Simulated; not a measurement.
# ClFH₃HfNO: one molecule under many settings

Aim: run ClFH₃HfNO under a spread of inputs, and see what each costs and gives.

The runs use an electronic-structure code, Gaussian basis; the settings change from run to run.

### Step 1. The molecule

The geometry comes from an earlier relaxation with PBE0-D4 in a triple-zeta def2 set; it is a stationary point, not always the lowest conformer. Hf takes a core potential in def2 sets; no spin-orbit term is included.

SMILES `[NH2][Hf]([OH])([F])[Cl]`, 8 atoms, charge 0, spin multiplicity 1.

Atoms are counted from 1 here; the program's logs count them from 0.

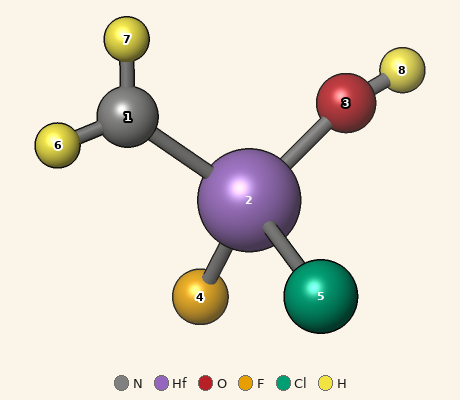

The structure; nitrogen grey, hafnium purple, oxygen red, fluorine amber, chlorine teal, hydrogen yellow; atoms are numbered from 1 in the order of the file.

### Step 2. SPW92/ANO-RCC-VTZP

Set apart from the defaults: charge -1, multiplicity 2, a grid of angular degree 23.

in.yaml

```yaml
crystal:
  periodic: [false, false, false]
  atoms:
    - {symbol: N, position_ang: [1.389114, 0.587056, 0.106761]}
    - {symbol: Hf, position_ang: [-0.406091, -0.157910, -0.431980]}
    - {symbol: O, position_ang: [-1.203747, -0.818067, 1.167681]}
    - {symbol: F, position_ang: [-0.118273, -1.501794, -1.759311]}
    - {symbol: Cl, position_ang: [-1.730386, 1.543098, -1.417431]}
    - {symbol: H, position_ang: [2.133859, 0.842004, -0.527264]}
    - {symbol: H, position_ang: [1.691139, 0.762635, 1.054399]}
    - {symbol: H, position_ang: [-1.755615, -1.257023, 1.807143]}
basis:
  gaussian: {orbitals: ANO-RCC-VTZP, final_grid: {core_spheres: 8, valence_spheres: 7, degree: 23}}
total_charge: -1
magnetization: {spin_polarized: true, initial_magnetization: 1}
hamiltonian: {xc: {name: SPW92}}
output: {forces: true}
```

Command:

```bash
$ dft run in.yaml --threads 4 --pin off --events-out ev --progress --plain --max-ram 10444MiB
```

Output:

```text
Functional definition: SPW92
  name "SPW92"
  cite "Dirac, Proc. Camb. Phil. Soc. 26, 376 (1930) doi:10.1017/S0305004100016108"
  cite "Slater, Phys. Rev. 81, 385 (1951) doi:10.1103/PhysRev.81.385"
  cite "Perdew & Wang, Phys. Rev. B 45, 13244 (1992) doi:10.1103/PhysRevB.45.13244"
  exchange = slater_x
  correlation = pw_c
2119 factors; their error is unknown
mean field evaluation 1: about -428863.8098 eV, gradient 7.8e1 eV
mean field evaluation 2: about -428644.6788 eV, gradient 2.7e2 eV
mean field evaluation 4: about -428869.5326 eV, gradient 4.3e1 eV
mean field evaluation 8: about -428878.1029 eV, gradient 7.1e-1 eV
mean field evaluation 16: about -428878.0804 eV, gradient 1.5e-3 eV
mean field evaluation 32: about -428875.6379 eV, gradient 1.3e1 eV
mean field -428878.08044574 eV, -15760.9787523769 hartree, gradient 1.4e-5 eV, S^2 0.750255; 8 other end points of the search recorded, 0 dependent functions left out
the calculation of the forces begins
reference -428878.08049076 eV, -15760.9787540313 hartree; 59, 58 occupied and 211, 212 virtual orbitals, 2119 factors
Total energy: -428878.08049076 eV, -15760.9787540313 hartree
Relativity: scalar
Atom 0 at     1.389114     0.587056     0.106761 Å, force    -1.232811    -0.483201    -0.422911 eV/Å
Atom 1 at    -0.406091    -0.157910    -0.431980 Å, force     0.299913    -0.269577     0.611375 eV/Å
Atom 2 at    -1.203747    -0.818067     1.167681 Å, force     1.143746     0.997200    -1.654651 eV/Å
Atom 3 at    -0.118273    -1.501794    -1.759311 Å, force    -0.116704     0.372076     0.281924 eV/Å
Atom 4 at    -1.730386     1.543098    -1.417431 Å, force     0.089547    -0.198490     0.059293 eV/Å
Atom 5 at     2.133859     0.842004    -0.527264 Å, force     0.414679     0.121540    -0.492541 eV/Å
Atom 6 at     1.691139     0.762635     1.054399 Å, force     0.126526     0.063724     0.762506 eV/Å
Atom 7 at    -1.755615    -1.257023     1.807143 Å, force    -0.724896    -0.603271     0.855006 eV/Å
Dipole moment:     0.079632     0.170946    -0.453817 e Å
```

Wall time 24 s (4 threads of Arm Neoverse V1, shared host); peak memory 1.2 GiB.

Largest force 2.245 eV/Å, ⟨S²⟩ 0.750.

### Step 3. SPW92/def2-TZVP

Options: multiplicity 3, the search for lower states set to full.

in.yaml, as its differences from that of step 2:

```diff
@@ -12,6 +12,6 @@
 basis:
-  gaussian: {orbitals: ANO-RCC-VTZP, final_grid: {core_spheres: 8, valence_spheres: 7, degree: 23}}
-total_charge: -1
-magnetization: {spin_polarized: true, initial_magnetization: 1}
+  gaussian: {orbitals: def2-TZVP}
+magnetization: {spin_polarized: true, initial_magnetization: 2}
 hamiltonian: {xc: {name: SPW92}}
+scf: {lower_state_search: full}
 output: {forces: true}
```

Same command.

Output:

```text
Functional definition: SPW92
  name "SPW92"
  cite "Dirac, Proc. Camb. Phil. Soc. 26, 376 (1930) doi:10.1017/S0305004100016108"
  cite "Slater, Phys. Rev. 81, 385 (1951) doi:10.1103/PhysRev.81.385"
  cite "Perdew & Wang, Phys. Rev. B 45, 13244 (1992) doi:10.1103/PhysRevB.45.13244"
  exchange = slater_x
  correlation = pw_c
1195 factors; their error is unknown
mean field evaluation 1: about -20024.1029 eV, gradient 8.0e1 eV
mean field evaluation 2: about -19755.6533 eV, gradient 2.2e2 eV
mean field evaluation 4: about -20017.2606 eV, gradient 8.3e1 eV
mean field evaluation 8: about -20048.9607 eV, gradient 1.1e1 eV
mean field evaluation 16: about -20049.7379 eV, gradient 5.1e-2 eV
mean field evaluation 32: about -20049.7379 eV, gradient 1.2e-4 eV
mean field evaluation 64: about -20049.6988 eV, gradient 8.8e-1 eV
mean field evaluation 96: about -20047.9955 eV, gradient 4.1e0 eV
mean field evaluation 128: about -20026.1550 eV, gradient 5.8e1 eV
mean field evaluation 160: about -20036.7424 eV, gradient 1.4e1 eV
mean field evaluation 192: about -19934.9067 eV, gradient 3.8e2 eV
mean field evaluation 224: about -20049.7379 eV, gradient 6.5e-5 eV
mean field evaluation 256: about -20049.7066 eV, gradient 2.6e0 eV
mean field evaluation 288: about -20045.5405 eV, gradient 1.5e1 eV
mean field evaluation 320: about -20049.7379 eV, gradient 7.1e-4 eV
mean field evaluation 352: about -20049.7379 eV, gradient 4.6e-2 eV
mean field -20049.73789861 eV, -736.8142775735 hartree, gradient 8.7e-6 eV, S^2 2.002066; 18 other end points of the search recorded, 0 dependent functions left out
the calculation of the forces begins
reference -20049.73795463 eV, -736.8142796321 hartree; 29, 27 occupied and 159, 161 virtual orbitals, 1195 factors
Total energy: -20049.73795463 eV, -736.8142796321 hartree
Atom 0 at     1.389114     0.587056     0.106761 Å, force     1.033909     0.272094    -0.214772 eV/Å
Atom 1 at    -0.406091    -0.157910    -0.431980 Å, force    -1.724587    -0.942173    -1.507667 eV/Å
Atom 2 at    -1.203747    -0.818067     1.167681 Å, force     0.591993     0.469703    -0.100317 eV/Å
Atom 3 at    -0.118273    -1.501794    -1.759311 Å, force    -0.221501     0.102853    -0.143662 eV/Å
Atom 4 at    -1.730386     1.543098    -1.417431 Å, force    -0.356514     0.054067    -0.271735 eV/Å
Atom 5 at     2.133859     0.842004    -0.527264 Å, force     0.482067     0.142608    -0.529674 eV/Å
Atom 6 at     1.691139     0.762635     1.054399 Å, force     0.636169     0.306310     2.068020 eV/Å
Atom 7 at    -1.755615    -1.257023     1.807143 Å, force    -0.441537    -0.405462     0.699807 eV/Å
Dipole moment:     0.292646     0.092593     0.533534 e Å
```

Wall time 22 s (4 threads of Arm Neoverse V1, shared host); peak memory 0.49 GiB.

Largest force 2.477 eV/Å, dipole 2.96 D, ⟨S²⟩ 2.002.

### Step 4. PBEsol/def2-mTZVPP

Options: atoms shaken by 0.15 Å, density fitting with def2-universal-jkfit, D3(BJ) with three-body dispersion.

in.yaml

```yaml
crystal:
  periodic: [false, false, false]
  atoms:
    - {symbol: N, position_ang: [1.569914, 0.657545, -0.180297]}
    - {symbol: Hf, position_ang: [-0.332320, -0.364154, -0.322811]}
    - {symbol: O, position_ang: [-1.202396, -1.055299, 1.191716]}
    - {symbol: F, position_ang: [-0.115544, -1.710312, -1.820093]}
    - {symbol: Cl, position_ang: [-1.499619, 1.625330, -1.606864]}
    - {symbol: H, position_ang: [2.173892, 0.747500, -0.757998]}
    - {symbol: H, position_ang: [1.488475, 0.572998, 1.205791]}
    - {symbol: H, position_ang: [-1.804950, -1.532891, 1.889029]}
basis:
  gaussian: {orbitals: def2-mTZVPP, fitting: {mean_field: def2-universal-jkfit}}
hamiltonian: {xc: {name: PBEsol}, dispersion: d3bjatm}
output: {forces: true}
```

Same command.

Output:

```text
Functional definition: PBEsol
  name "PBEsol"
  cite "Perdew et al., Phys. Rev. Lett. 100, 136406 (2008) doi:10.1103/PhysRevLett.100.136406"
  cite "Perdew, Burke & Ernzerhof, Phys. Rev. Lett. 77, 3865 (1996) doi:10.1103/PhysRevLett.77.3865"
  parent pbesol
  exchange = pbesol_x
  correlation = pbesol_c
640 factors; integrals over basis functions are off by at most 1.6e0 eV
mean field evaluation 1: about -20064.2765 eV, gradient 1.1e2 eV
mean field evaluation 2: about -19856.0099 eV, gradient 3.0e2 eV
mean field evaluation 4: about -20082.5077 eV, gradient 3.7e1 eV
mean field evaluation 8: about -20085.5710 eV, gradient 1.2e0 eV
mean field evaluation 16: about -20085.5745 eV, gradient 2.5e-4 eV
mean field -20085.57450332 eV, -738.1312485055 hartree, gradient 6.2e-5 eV, S^2 0.000000; 0 other end points of the search recorded, 0 dependent functions left out
the calculation of the forces begins
reference -20085.57454153 eV, -738.1312499099 hartree; 28, 28 occupied and 122, 122 virtual orbitals, 640 factors
Total energy: -20085.64821550 eV, -738.1339573784 hartree
Atom 0 at     1.569914     0.657545    -0.180297 Å, force   -15.245080    -3.728399    14.460839 eV/Å
Atom 1 at    -0.332320    -0.364154    -0.322811 Å, force     1.807125     1.994520    -5.059357 eV/Å
Atom 2 at    -1.202396    -1.055299     1.191716 Å, force    -1.961270    -1.617503     3.079228 eV/Å
Atom 3 at    -0.115544    -1.710312    -1.820093 Å, force    -0.326203     1.397392     1.908353 eV/Å
Atom 4 at    -1.499619     1.625330    -1.606864 Å, force     0.687531    -1.753111     1.220657 eV/Å
Atom 5 at     2.173892     0.747500    -0.757998 Å, force    11.475751     1.640909    -8.456741 eV/Å
Atom 6 at     1.488475     0.572998     1.205791 Å, force     1.818165     0.690826    -5.177509 eV/Å
Atom 7 at    -1.804950    -1.532891     1.889029 Å, force     1.743980     1.375367    -1.975469 eV/Å
Dipole moment:     0.134115    -0.475496     1.075180 e Å
```

Wall time 1.6 s (4 threads of Arm Neoverse V1, shared host).

Largest force 21.341 eV/Å, dipole 5.68 D.

### Step 5. PBEsol/def2-TZVPD

This run has D3(BJ) dispersion.

in.yaml

```yaml
crystal:
  periodic: [false, false, false]
  atoms:
    - {symbol: N, position_ang: [1.389114, 0.587056, 0.106761]}
    - {symbol: Hf, position_ang: [-0.406091, -0.157910, -0.431980]}
    - {symbol: O, position_ang: [-1.203747, -0.818067, 1.167681]}
    - {symbol: F, position_ang: [-0.118273, -1.501794, -1.759311]}
    - {symbol: Cl, position_ang: [-1.730386, 1.543098, -1.417431]}
    - {symbol: H, position_ang: [2.133859, 0.842004, -0.527264]}
    - {symbol: H, position_ang: [1.691139, 0.762635, 1.054399]}
    - {symbol: H, position_ang: [-1.755615, -1.257023, 1.807143]}
basis:
  gaussian: {orbitals: def2-TZVPD}
hamiltonian: {xc: {name: PBEsol}, dispersion: d3bj}
output: {forces: true}
```

Launched as before.

Output:

```text
Functional definition: PBEsol
  name "PBEsol"
  cite "Perdew et al., Phys. Rev. Lett. 100, 136406 (2008) doi:10.1103/PhysRevLett.100.136406"
  cite "Perdew, Burke & Ernzerhof, Phys. Rev. Lett. 77, 3865 (1996) doi:10.1103/PhysRevLett.77.3865"
  parent pbesol
  exchange = pbesol_x
  correlation = pbesol_c
1360 factors; their error is unknown
mean field evaluation 1: about -20071.6370 eV, gradient 1.1e2 eV
mean field evaluation 2: about -19929.1184 eV, gradient 2.6e2 eV
mean field evaluation 4: about -20089.1118 eV, gradient 2.7e1 eV
mean field evaluation 8: about -20090.6428 eV, gradient 4.3e-1 eV
mean field evaluation 16: about -20090.6274 eV, gradient 4.7e-4 eV
mean field -20090.62740015 eV, -738.3169390392 hartree, gradient 4.7e-5 eV, S^2 0.000000; 0 other end points of the search recorded, 0 dependent functions left out
the calculation of the forces begins
reference -20090.62747656 eV, -738.3169418470 hartree; 28, 28 occupied and 205, 205 virtual orbitals, 1360 factors
Total energy: -20090.70008269 eV, -738.3196100732 hartree
Atom 0 at     1.389114     0.587056     0.106761 Å, force    -0.446753    -0.180098    -0.125378 eV/Å
Atom 1 at    -0.406091    -0.157910    -0.431980 Å, force    -0.118209     0.093016    -0.073972 eV/Å
Atom 2 at    -1.203747    -0.818067     1.167681 Å, force     0.379100     0.302791    -0.377337 eV/Å
Atom 3 at    -0.118273    -1.501794    -1.759311 Å, force     0.027391    -0.064824    -0.068766 eV/Å
Atom 4 at    -1.730386     1.543098    -1.417431 Å, force     0.044931    -0.041227     0.032138 eV/Å
Atom 5 at     2.133859     0.842004    -0.527264 Å, force     0.364723     0.123551    -0.320448 eV/Å
Atom 6 at     1.691139     0.762635     1.054399 Å, force     0.149972     0.087201     0.474518 eV/Å
Atom 7 at    -1.755615    -1.257023     1.807143 Å, force    -0.401155    -0.320410     0.459247 eV/Å
Dipole moment:     0.226027    -0.138550     0.583280 e Å
```

Wall time 3.7 s (4 threads of Arm Neoverse V1, shared host).

Largest force 0.689 eV/Å, dipole 3.08 D.

### Step 6. RPBE/def2-TZVPD

Options: multiplicity 3, density fitting with def2-universal-jkfit.

in.yaml, as its differences from that of step 5:

```diff
@@ -12,4 +12,5 @@
 basis:
-  gaussian: {orbitals: def2-TZVPD}
-hamiltonian: {xc: {name: PBEsol}, dispersion: d3bj}
+  gaussian: {orbitals: def2-TZVPD, fitting: {mean_field: def2-universal-jkfit}}
+magnetization: {spin_polarized: true, initial_magnetization: 2}
+hamiltonian: {xc: {name: RPBE}}
 output: {forces: true}
```

Launched as before.

Output:

```text
Functional definition: RPBE
  name "RPBE"
  cite "Hammer, Hansen & Nørskov, Phys. Rev. B 59, 7413 (1999) doi:10.1103/PhysRevB.59.7413"
  cite "Perdew, Burke & Ernzerhof, Phys. Rev. Lett. 77, 3865 (1996) doi:10.1103/PhysRevLett.77.3865"
  parameter kappa = 0.804
  parameter beta = 0.06672455060314922
  exchange = rpbe_x(kappa = kappa, mu = beta*pi^2/3)
  correlation = pbe_c(beta = beta)
640 factors; integrals over basis functions are off by at most 1.6e0 eV
mean field evaluation 1: about -20112.5117 eV, gradient 7.8e1 eV
mean field evaluation 2: about -19783.1368 eV, gradient 2.3e2 eV
mean field evaluation 4: about -20109.1043 eV, gradient 7.5e1 eV
mean field evaluation 8: about -20137.4019 eV, gradient 5.0e0 eV
mean field evaluation 16: about -20137.5645 eV, gradient 5.5e-2 eV
mean field evaluation 32: about -20133.0277 eV, gradient 2.3e1 eV
mean field evaluation 64: about -20136.9228 eV, gradient 5.8e0 eV
mean field evaluation 96: about -20137.2617 eV, gradient 1.9e0 eV
mean field -20137.56448563 eV, -740.0418451155 hartree, gradient 1.5e-5 eV, S^2 2.003969; 10 other end points of the search recorded, 0 dependent functions left out
the calculation of the forces begins
reference -20137.56455831 eV, -740.0418477865 hartree; 29, 27 occupied and 204, 206 virtual orbitals, 640 factors
Total energy: -20137.56455831 eV, -740.0418477865 hartree
Atom 0 at     1.389114     0.587056     0.106761 Å, force     1.919798     0.714055    -0.268557 eV/Å
Atom 1 at    -0.406091    -0.157910    -0.431980 Å, force    -2.437817    -0.832281    -2.141488 eV/Å
Atom 2 at    -1.203747    -0.818067     1.167681 Å, force     0.124056     0.079369     0.631608 eV/Å
Atom 3 at    -0.118273    -1.501794    -1.759311 Å, force     0.007765    -0.524830    -0.467264 eV/Å
Atom 4 at    -1.730386     1.543098    -1.417431 Å, force    -0.529616     0.420114    -0.285810 eV/Å
Atom 5 at     2.133859     0.842004    -0.527264 Å, force     0.437954     0.166204    -0.324199 eV/Å
Atom 6 at     1.691139     0.762635     1.054399 Å, force     0.845387     0.317171     2.192043 eV/Å
Atom 7 at    -1.755615    -1.257023     1.807143 Å, force    -0.367526    -0.339802     0.663667 eV/Å
Dipole moment:     0.230240     0.031185     0.414981 e Å
```

It took 30 s on 4 threads of Arm Neoverse V1, shared host; peak memory 0.56 GiB.

Largest force 3.350 eV/Å, dipole 2.28 D, ⟨S²⟩ 2.004.

### Step 7. wB97M-V/def2-mTZVP

in.yaml, as its differences from that of step 6:

```diff
@@ -12,5 +12,4 @@
 basis:
-  gaussian: {orbitals: def2-TZVPD, fitting: {mean_field: def2-universal-jkfit}}
-magnetization: {spin_polarized: true, initial_magnetization: 2}
-hamiltonian: {xc: {name: RPBE}}
+  gaussian: {orbitals: def2-mTZVP}
+hamiltonian: {xc: {name: wB97M-V}}
 output: {forces: true}
```

Launched as before.

Output:

```text
Functional definition: wB97M-V
  name "wB97M-V"
  cite "Mardirossian & Head-Gordon, J. Chem. Phys. 144, 214110 (2016) doi:10.1063/1.4952647"
  cite "Becke, J. Chem. Phys. 107, 8554 (1997) doi:10.1063/1.475007"
  cite "Vydrov & Van Voorhis, J. Chem. Phys. 133, 244103 (2010) doi:10.1063/1.3521275"
  # Of w^i u^j: cxij and so on, Table III.
  parameter omega = 0.3/bohr
  parameter cx = 0.15
  parameter cx01 = 1.007
  parameter cx10 = 0.259
  parameter css00 = 0.443
  parameter css04 = -1.437
  parameter css10 = -4.535
  parameter css20 = -3.390
  parameter css43 = 4.278
  parameter cos00 = 1.000
  parameter cos10 = 1.358
  parameter cos20 = 2.924
  parameter cos21 = -8.812
  parameter cos60 = -1.390
  parameter cos61 = 9.142
  parameter b = 6.0
  parameter c = 0.01
  gx(w, u) = 1 - cx + cx01*u + cx10*w
  gss(w, u) = css00 + css04*u^4 + css10*w + css20*w^2 + css43*w^4*u^3
  gos(w, u) = cos00 + cos10*w + (cos20 + cos21*u)*w^2 + (cos60 + cos61*u)*w^6
  exchange = spin_sum(e_x_unif_sr(omega)*gx(b97_w, b97_u_x)) + cx*exact_x_sr(omega) + exact_x_lr(omega)
  correlation = spin_sum(e_c_pw_mod_same_spin*gss(b97_w, b97_u_same))
      + integral(e_c_pw_mod_opposite_spin*gos(b97_w_opposite, b97_u_opposite)) + vv10(b, c)
1135 factors; their error is unknown
327 factors; integrals over basis functions are off by at most 1.1e-5 eV
mean field evaluation 1: about -20125.7024 eV, gradient 8.2e1 eV
mean field evaluation 2: about -20117.5381 eV, gradient 1.1e2 eV
mean field evaluation 4: about -20137.3384 eV, gradient 3.5e0 eV
mean field evaluation 8: about -20137.3635 eV, gradient 5.2e-2 eV
mean field evaluation 16: about -20137.4103 eV, gradient 8.5e-5 eV
mean field -20137.41033392 eV, -740.0361801446 hartree, gradient 7.8e-6 eV, S^2 0.000000; 0 other end points of the search recorded, 0 dependent functions left out
the calculation of the forces begins
reference -20137.41038394 eV, -740.0361819827 hartree; 28, 28 occupied and 101, 101 virtual orbitals, 1135 factors
Total energy: -20137.41038394 eV, -740.0361819827 hartree
Atom 0 at     1.389114     0.587056     0.106761 Å, force    -0.066568    -0.037932    -0.017114 eV/Å
Atom 1 at    -0.406091    -0.157910    -0.431980 Å, force     0.102634     0.002675     0.058894 eV/Å
Atom 2 at    -1.203747    -0.818067     1.167681 Å, force     0.136316     0.101453     0.051106 eV/Å
Atom 3 at    -0.118273    -1.501794    -1.759311 Å, force     0.037231    -0.177186    -0.193113 eV/Å
Atom 4 at    -1.730386     1.543098    -1.417431 Å, force    -0.178306     0.211432    -0.140521 eV/Å
Atom 5 at     2.133859     0.842004    -0.527264 Å, force     0.121779     0.041700    -0.070209 eV/Å
Atom 6 at     1.691139     0.762635     1.054399 Å, force     0.065678     0.032505     0.128706 eV/Å
Atom 7 at    -1.755615    -1.257023     1.807143 Å, force    -0.218764    -0.174646     0.182251 eV/Å
Dipole moment:     0.245412    -0.147632     0.631837 e Å
```

Wall time 9 s (4 threads of Arm Neoverse V1, shared host); peak memory 0.47 GiB.

Largest force 0.334 eV/Å, dipole 3.33 D.

### Step 8. PBE0-DH/def2-mTZVP

This run has charge +1, multiplicity 2.

in.yaml, as its differences from that of step 7:

```diff
@@ -13,3 +13,5 @@
   gaussian: {orbitals: def2-mTZVP}
-hamiltonian: {xc: {name: wB97M-V}}
+total_charge: 1
+magnetization: {spin_polarized: true, initial_magnetization: 1}
+hamiltonian: {xc: {name: PBE0-DH}}
 output: {forces: true}
```

The command is unchanged.

Output:

```text
Functional definition: PBE0-DH
  name "PBE0-DH"
  cite "Brémond & Adamo, J. Chem. Phys. 135, 024106 (2011) doi:10.1063/1.3604569"
  cite "Perdew, Burke & Ernzerhof, Phys. Rev. Lett. 77, 3865 (1996) doi:10.1103/PhysRevLett.77.3865"
  parameter a = 1/2
  parameter c = 1/8
  exchange = (1 - a)*pbe_x + a*exact_x
  correlation = (1 - c)*pbe_c + c*(mp2_os + mp2_ss)
1208 factors; integrals over basis functions are off by at most 1.1e-3 eV
mean field evaluation 1: about -20093.5165 eV, gradient 7.6e1 eV
mean field evaluation 2: about -20093.5465 eV, gradient 7.6e1 eV
mean field evaluation 4: about -20112.7058 eV, gradient 1.2e1 eV
mean field evaluation 8: about -20114.3246 eV, gradient 1.8e0 eV
mean field evaluation 16: about -20114.4815 eV, gradient 2.4e-2 eV
mean field evaluation 32: about -20100.3881 eV, gradient 6.5e1 eV
mean field evaluation 64: about -20107.2884 eV, gradient 6.3e0 eV
mean field -20114.48150025 eV, -739.1935610489 hartree, gradient 4.0e-6 eV, S^2 0.757433; 1 other end points of the search recorded, 0 dependent functions left out
8 core orbitals not correlated: weight in the atoms' cores, before any rotation towards them, 1.000 or more for the frozen orbitals, at most 0.000 for the correlated occupied ones
reference -20114.48152089 eV, -739.1935618076 hartree; 20, 19 occupied and 101, 102 virtual orbitals, 1208 factors
second order -31.36945314 eV of doubles, -0.00000000 eV of singles
the calculation of the forces begins
Total energy: -20118.40270254 eV, -739.3376625751 hartree
Atom 0 at     1.389114     0.587056     0.106761 Å, force     2.837984     1.337196     0.825260 eV/Å
Atom 1 at    -0.406091    -0.157910    -0.431980 Å, force    -5.258071    -2.459476    -1.457700 eV/Å
Atom 2 at    -1.203747    -0.818067     1.167681 Å, force     1.063858     0.729982    -1.181196 eV/Å
Atom 3 at    -0.118273    -1.501794    -1.759311 Å, force     0.075572     0.791336     0.845115 eV/Å
Atom 4 at    -1.730386     1.543098    -1.417431 Å, force     0.731525    -0.471398     0.471703 eV/Å
Atom 5 at     2.133859     0.842004    -0.527264 Å, force     0.552478     0.138210    -0.297534 eV/Å
Atom 6 at     1.691139     0.762635     1.054399 Å, force     0.280964     0.164795     0.558028 eV/Å
Atom 7 at    -1.755615    -1.257023     1.807143 Å, force    -0.284310    -0.230645     0.236324 eV/Å
Dipole moment:     1.248528     0.336916     0.970421 e Å
```

Run time: 18 s. Hardware: 4 threads of Arm Neoverse V1, shared host; peak memory 0.83 GiB.

Largest force 5.985 eV/Å, ⟨S²⟩ 0.757.

[end of part 1 of 2]
